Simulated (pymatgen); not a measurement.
# NiSb seen with X-rays and with neutrons

NiSb, hexagonal, space group P6₃/mmc (No. 194); a = 3.928 Å and c = 5.120 Å. Both patterns were computed from this one structure by kinematic theory, for X-rays of 0.7293 Å and neutrons of 1.225 Å (nuclear scattering alone). The axis d doesn’t depend on the wavelength, so lines of the same planes stand at the same place.

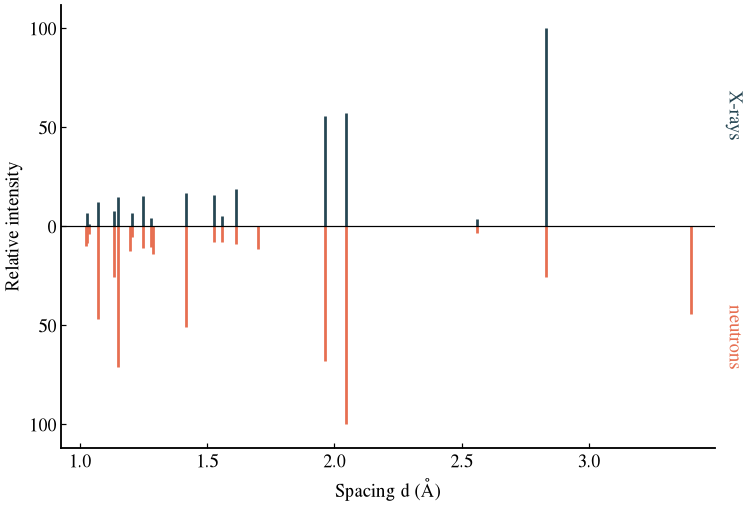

In the range that both cover, (101) (d = 2.833 Å) is the strongest line with X-rays and (102) (d = 2.046 Å) with neutrons. (212) goes from 15 % with X-rays to 71 % with neutrons. (101) goes from 100 % with X-rays to 25 % with neutrons. X-rays scatter from electrons, so Sb with 51 of them outweighs Ni with 28, and the atoms' scattering falls off towards small d. Neutrons scatter from nuclei, without such a fall-off, and with scattering lengths that have nothing to do with the number of electrons: 5.6 fm for Sb and 10.3 fm for Ni. The X-ray pattern was computed with B factors of 0.7 to 0.8 Å², the neutron pattern with the atoms at rest. Both patterns are scaled to their strongest line in the range shown; lines under about 1 % are missing.

Wall times of the underlying runs (pymatgen, NiSb), all on 1 thread of Arm Neoverse V1, shared host:

| run | wall time |
| --- | --- |
| X-ray powder pattern | 1.5 s |
| neutron powder pattern | 1.5 s |
